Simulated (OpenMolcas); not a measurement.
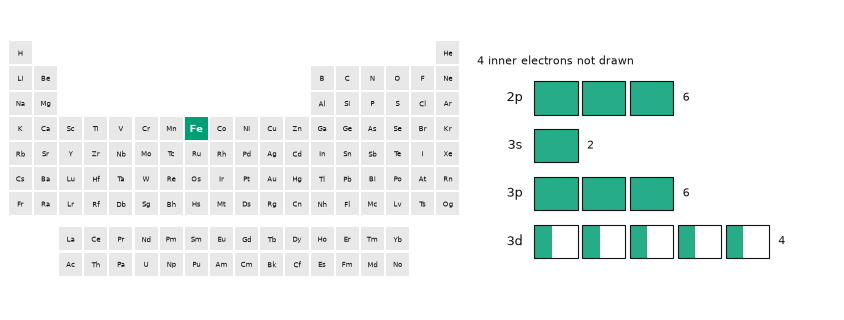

Figure 1. Left, the place of iron in the periodic table; right, the outer shells of the leading configuration of the lowest level: a box for each of the 2l + 1 orbitals, shaded by the share of the shell that is filled, with the electron count at the right.

Fe⁴⁺: multiconfigurational calculation (part 1 of 2)

System: Fe⁴⁺, among 6 point charges of −1.5 e at 2.31 Å, trigonal prism (D3h), axial distortion 0.87, whose field is part of the energies.
Method: state-averaged CASSCF, active space 4 electrons in the shell 3d, basis ANO-RCC-VDZP, DKH2 scalar Hamiltonian, spin-orbit coupling by RASSI with atomic mean-field integrals (OpenMolcas).

**Input**
```
&GATEWAY
Coord
1

Fe 0.0 0.0 0.0
Basis=ANO-RCC-VDZP
Group=NoSym
NoMove
AngMom=0.0 0.0 0.0
AMFI
XField
6 Angstrom 0
1.567052 0.000000 1.697188 -1.500000
-0.783526 1.357107 1.697188 -1.500000
-0.783526 -1.357107 1.697188 -1.500000
1.567052 0.000000 -1.697188 -1.500000
-0.783526 1.357107 -1.697188 -1.500000
-0.783526 -1.357107 -1.697188 -1.500000
&SEWARD
&RASSCF
FileOrb=start.orb
Symmetry=1
Spin=5
nActEl=4 0 0
Inactive=9
Ras2=5
CIRoot=5 5 1
SDav=5
CIMx=300
Iter=120 100
PrWF=0.3
OrbListing=Nothing
MaxOrb=0
>>> COPY $Project.JobIph JOB001
&RASSCF
FileOrb=start.orb
Symmetry=1
Spin=3
nActEl=4 0 0
Inactive=9
Ras2=5
CIRoot=45 45 1
SDav=45
CIMx=300
Iter=120 100
PrWF=0.3
OrbListing=Nothing
MaxOrb=0
>>> COPY $Project.JobIph JOB002
&RASSCF
FileOrb=start.orb
Symmetry=1
Spin=1
nActEl=4 0 0
Inactive=9
Ras2=5
CIRoot=50 50 1
SDav=50
CIMx=300
Iter=120 100
PrWF=0.3
OrbListing=Nothing
MaxOrb=0
>>> COPY $Project.JobIph JOB003
&RASSI
NrOfJobIphs=3 5 45 50
1 2 3 4 5
1 2 3 4 5 6 7 8 9 10 11 12 13 14 15 16 17 18 19 20 21 22 23 24 25 26 27
28 29 30 31 32 33 34 35 36 37 38 39 40 41 42 43 44 45
1 2 3 4 5 6 7 8 9 10 11 12 13 14 15 16 17 18 19 20 21 22 23 24 25 26 27
28 29 30 31 32 33 34 35 36 37 38 39 40 41 42 43 44 45 46 47 48 49 50
IphNames
JOB001
JOB002
JOB003
EJob
SpinOrbit
DIPRint=1.0
SOCoupling=1000.0
Subsets=2
Property=9
'ANGMOM' 1 'ANGMOM' 2 'ANGMOM' 3 'MLTPL  1' 1 'MLTPL  1' 2 'MLTPL  1' 3
'AMFI' 1 'AMFI' 2 'AMFI' 3
SOProperty=3
'ANGMOM' 1 'ANGMOM' 2 'ANGMOM' 3
```

The file start.orb holds starting orbitals from an earlier step. A driver script formed the levels outside the program, from RASSI's spin-orbit matrix and the active-space energies, averaged over the components of each term or state.

**The program's output (extracts)**
```
--- SEWARD ---
Basis set label: FE.ANO-RCC...5S4P2D1F.

      Electronic valence basis set:
      ------------------
      Associated Effective Charge  26.000000 au
      Associated Actual Charge     26.000000 au
      Nuclear Model: Point charge

      Shell  nPrim  nBasis  Cartesian Spherical Contaminant
         s      21       5        X
         p      15       4        X
         d      10       2                 X
         f       6       1                 X
                  Relativistic Douglas-Kroll-Hess integrals:
                    - DKH order of Hamiltonian: 2
                    - DKH order of Properties : 0
                  Atomic mean-field integrals
--- RASSCF ---
Wave function specifications:
      -----------------------------

      Number of closed shell electrons          18
      Number of electrons in active shells       4
      Max number of holes in RAS1 space          0
      Max nr of electrons in RAS3 space          0
      Number of inactive orbitals                9
      Number of active orbitals                  5
      Number of secondary orbitals              20
      Spin quantum number                      2.0
      State symmetry                             1
Orbital specifications:
      -----------------------

      Symmetry species                           1
                                                 a
      Frozen orbitals                            0
      Inactive orbitals                          9
      Active orbitals                            5
      RAS1 orbitals                              0
      RAS2 orbitals                              5
      RAS3 orbitals                              0
      Secondary orbitals                        20
      Deleted orbitals                           0
      Number of basis functions                 34
      Number of CSFs                             5
      Number of root(s) required                 5
      Iter CI   SX   CI       RASSCF       Energy    max ROT     max BLB   max BLB  Level Ln srch  Step   QN
          iter iter root      energy       change     param      element    value   shift minimum  type update
 Nr of preliminary CI iterations:   1
      Total energies have been shifted. Add                -1000.00 au
        1   1    7    0  -275.15168375    0.00E+00   2.32E-01*   9  22 1 -6.64E-01*  0.00   0.00    SX    NO
        2   1    6    0  -275.72813976   -5.76E-01* -2.45E-02    7  20 1  2.38E-01*  0.00   0.00    SX    NO
        3   1    6    0  -275.74389253   -1.58E-02* -2.05E-02    9  22 1 -3.67E-02*  0.00   0.00    SX    NO
        4   1    6    0  -275.74552417   -1.63E-03*  8.60E-03    7  20 1  2.21E-02*  0.00   0.00    SX    NO
        5   1    6    0  -275.74584530   -3.21E-04* -2.75E-03    9  22 1 -9.65E-03*  0.00   0.68    QN   YES
        6   1    5    0  -275.74593505   -8.98E-05*  8.16E-05    9  22 1 -1.16E-04*  0.00   1.02    QN   YES
        7   1    4    0  -275.74593508   -3.19E-08* -3.23E-05   12  16 1 -3.31E-05   0.00   0.89    QN   YES
        8   1    3    0  -275.74593508   -1.50E-09   5.62E-06   12  16 1  6.93E-06   0.00   0.83    QN   YES
      Convergence after  8 iterations
        9   1    3    0  -275.74593508   -9.57E-11   5.62E-06    7  14 1  5.64E-07   0.00   0.83    QN   YES
      Natural orbitals and occupation numbers for root  1
      sym 1:   1.000000   1.000000   0.000000   1.000000   1.000000
      Natural orbitals and occupation numbers for root  2
      sym 1:   1.000000  -0.000000   1.000000   1.000000   1.000000
      Natural orbitals and occupation numbers for root  3
      sym 1:   1.000000   1.000000   1.000000  -0.000000   1.000000
::    RASSCF root number  1 Total energy:  -1275.75356625
::    RASSCF root number  2 Total energy:  -1275.75153694
::    RASSCF root number  3 Total energy:  -1275.75153694
::    RASSCF root number  4 Total energy:  -1275.73651764
::    RASSCF root number  5 Total energy:  -1275.73651764
--- RASSCF ---
Wave function specifications:
      -----------------------------

      Number of closed shell electrons          18
      Number of electrons in active shells       4
      Max number of holes in RAS1 space          0
      Max nr of electrons in RAS3 space          0
      Number of inactive orbitals                9
      Number of active orbitals                  5
      Number of secondary orbitals              20
      Spin quantum number                      1.0
      State symmetry                             1
Orbital specifications:
      -----------------------

      Symmetry species                           1
                                                 a
      Frozen orbitals                            0
      Inactive orbitals                          9
      Active orbitals                            5
      RAS1 orbitals                              0
      RAS2 orbitals                              5
      RAS3 orbitals                              0
      Secondary orbitals                        20
      Deleted orbitals                           0
      Number of basis functions                 34
      Number of CSFs                            45
      Number of root(s) required                45
      Iter CI   SX   CI       RASSCF       Energy    max ROT     max BLB   max BLB  Level Ln srch  Step   QN
          iter iter root      energy       change     param      element    value   shift minimum  type update
 Nr of preliminary CI iterations:   1
      Total energies have been shifted. Add                -1000.00 au
        1   1    6    0  -275.55927033    0.00E+00  -1.41E-02   10  23 1 -1.72E-02*  0.00   0.00    SX    NO
        2   1    6    0  -275.56007842   -8.08E-04*  4.41E-03    9  22 1 -1.36E-02*  0.00   0.00    SX    NO
        3   1    6    0  -275.56017669   -9.83E-05* -2.16E-03    9  22 1  5.10E-03*  0.00   0.00    SX    NO
        4   1    5    0  -275.56019617   -1.95E-05*  9.63E-04    9  22 1 -2.39E-03*  0.00   0.00    SX    NO
        5   1    5    0  -275.56020018   -4.01E-06*  3.00E-04    9  22 1  1.08E-03*  0.00   0.69    QN   YES
        6   1    3    0  -275.56020121   -1.03E-06*  2.10E-06   12  16 1 -1.76E-06   0.00   1.00    QN   YES
        7   1    3    0  -275.56020121   -8.64E-12   5.87E-07   12  16 1  6.78E-07   0.00   0.76    QN   YES
      Convergence after  7 iterations
        8   1    3    0  -275.56020121   -2.27E-12   5.87E-07    8  10 1  3.02E-08   0.00   0.76    QN   YES
      Natural orbitals and occupation numbers for root  1
      sym 1:   0.999948   0.500000   1.000000   1.000052   0.500000
      Natural orbitals and occupation numbers for root  2
      sym 1:   1.000052   0.500000   1.000000   0.999948   0.500000
      Natural orbitals and occupation numbers for root  3
      sym 1:   0.902676   0.999995   0.194647   0.902676   1.000005
::    RASSCF root number  1 Total energy:  -1275.63098144
::    RASSCF root number  2 Total energy:  -1275.63098144
::    RASSCF root number  3 Total energy:  -1275.62769077
::    RASSCF root number  4 Total energy:  -1275.62769077
::    RASSCF root number  5 Total energy:  -1275.62636345
::    RASSCF root number  6 Total energy:  -1275.62636312
::    RASSCF root number  7 Total energy:  -1275.62487431
::    RASSCF root number  8 Total energy:  -1275.62487431
::    RASSCF root number  9 Total energy:  -1275.62391330
::    RASSCF root number 10 Total energy:  -1275.62388053
::    RASSCF root number 11 Total energy:  -1275.62388053
::    RASSCF root number 12 Total energy:  -1275.61443354
::    RASSCF root number 13 Total energy:  -1275.61443354
::    RASSCF root number 14 Total energy:  -1275.61169069
::    RASSCF root number 15 Total energy:  -1275.60934952
::    RASSCF root number 16 Total energy:  -1275.60934952
::    RASSCF root number 17 Total energy:  -1275.60729228
::    RASSCF root number 18 Total energy:  -1275.60729228
::    RASSCF root number 19 Total energy:  -1275.60583161
::    RASSCF root number 20 Total energy:  -1275.60583016
::    RASSCF root number 21 Total energy:  -1275.60518698
::    RASSCF root number 22 Total energy:  -1275.59504489
::    RASSCF root number 23 Total energy:  -1275.59285714
::    RASSCF root number 24 Total energy:  -1275.59285714
::    RASSCF root number 25 Total energy:  -1275.59137873
::    RASSCF root number 26 Total energy:  -1275.59137873
::    RASSCF root number 27 Total energy:  -1275.59066493
::    RASSCF root number 28 Total energy:  -1275.59066420
::    RASSCF root number 29 Total energy:  -1275.58775922
::    RASSCF root number 30 Total energy:  -1275.58775922
--- RASSCF ---
Wave function specifications:
      -----------------------------

      Number of closed shell electrons          18
      Number of electrons in active shells       4
      Max number of holes in RAS1 space          0
      Max nr of electrons in RAS3 space          0
      Number of inactive orbitals                9
      Number of active orbitals                  5
      Number of secondary orbitals              20
      Spin quantum number                      0.0
      State symmetry                             1
Orbital specifications:
      -----------------------

      Symmetry species                           1
                                                 a
      Frozen orbitals                            0
      Inactive orbitals                          9
      Active orbitals                            5
      RAS1 orbitals                              0
      RAS2 orbitals                              5
      RAS3 orbitals                              0
      Secondary orbitals                        20
      Deleted orbitals                           0
      Number of basis functions                 34
      Number of CSFs                            50
      Number of root(s) required                50
      Iter CI   SX   CI       RASSCF       Energy    max ROT     max BLB   max BLB  Level Ln srch  Step   QN
          iter iter root      energy       change     param      element    value   shift minimum  type update
 Nr of preliminary CI iterations:   1
      Total energies have been shifted. Add                -1000.00 au
        1   1    6    0  -275.46780674    0.00E+00  -7.04E-03   13  27 1 -8.66E-03*  0.00   0.00    SX    NO
        2   1    6    0  -275.46801743   -2.11E-04*  2.16E-03    9  22 1 -6.99E-03*  0.00   0.00    SX    NO
        3   1    5    0  -275.46804213   -2.47E-05*  1.06E-03    9  22 1  2.54E-03*  0.00   0.00    SX    NO
        4   1    5    0  -275.46804693   -4.80E-06*  4.66E-04    9  22 1 -1.19E-03*  0.00   0.00    SX    NO
        5   1    5    0  -275.46804789   -9.66E-07*  1.45E-04    9  22 1  5.29E-04*  0.00   0.69    QN   YES
        6   1    2    0  -275.46804813   -2.43E-07* -4.89E-07   12  16 1 -4.21E-07   0.00   1.00    QN   YES
        7   1    2    0  -275.46804813   -2.27E-13   1.15E-07   12  16 1  1.32E-07   0.00   0.56    QN   YES
      Convergence after  7 iterations
        8   1    2    0  -275.46804813   -9.09E-13   1.15E-07    7  17 1  1.07E-08   0.00   0.56    QN   YES
      Natural orbitals and occupation numbers for root  1
      sym 1:   1.000000   0.000000   1.000000   1.000000   1.000000
      Natural orbitals and occupation numbers for root  2
      sym 1:   1.000000   0.000000   1.000000   1.000000   1.000000
      Natural orbitals and occupation numbers for root  3
      sym 1:   0.999937   1.000000   0.500000   1.000063   0.500000
::    RASSCF root number  1 Total energy:  -1275.57177476
::    RASSCF root number  2 Total energy:  -1275.57177476
::    RASSCF root number  3 Total energy:  -1275.56986614
::    RASSCF root number  4 Total energy:  -1275.56986614
::    RASSCF root number  5 Total energy:  -1275.56753890
::    RASSCF root number  6 Total energy:  -1275.56753890
::    RASSCF root number  7 Total energy:  -1275.56453611
::    RASSCF root number  8 Total energy:  -1275.56453450
::    RASSCF root number  9 Total energy:  -1275.56219253
::    RASSCF root number 10 Total energy:  -1275.56219253
::    RASSCF root number 11 Total energy:  -1275.56160816
::    RASSCF root number 12 Total energy:  -1275.56138670
::    RASSCF root number 13 Total energy:  -1275.56138670
::    RASSCF root number 14 Total energy:  -1275.55625314
::    RASSCF root number 15 Total energy:  -1275.55576559
::    RASSCF root number 16 Total energy:  -1275.55576559
::    RASSCF root number 17 Total energy:  -1275.55350042
::    RASSCF root number 18 Total energy:  -1275.55350042
::    RASSCF root number 19 Total energy:  -1275.55086999
::    RASSCF root number 20 Total energy:  -1275.55086811
::    RASSCF root number 21 Total energy:  -1275.55078131
::    RASSCF root number 22 Total energy:  -1275.55078131
::    RASSCF root number 23 Total energy:  -1275.52516344
::    RASSCF root number 24 Total energy:  -1275.51559832
::    RASSCF root number 25 Total energy:  -1275.51559832
::    RASSCF root number 26 Total energy:  -1275.50597207
::    RASSCF root number 27 Total energy:  -1275.50597207
::    RASSCF root number 28 Total energy:  -1275.49695623
::    RASSCF root number 29 Total energy:  -1275.48162360
::    RASSCF root number 30 Total energy:  -1275.48162214
```

(Continued in part 2.) Outcome of the run: converged.

Cost: the OpenMolcas run behind this took 22 s on one thread (processor not recorded).
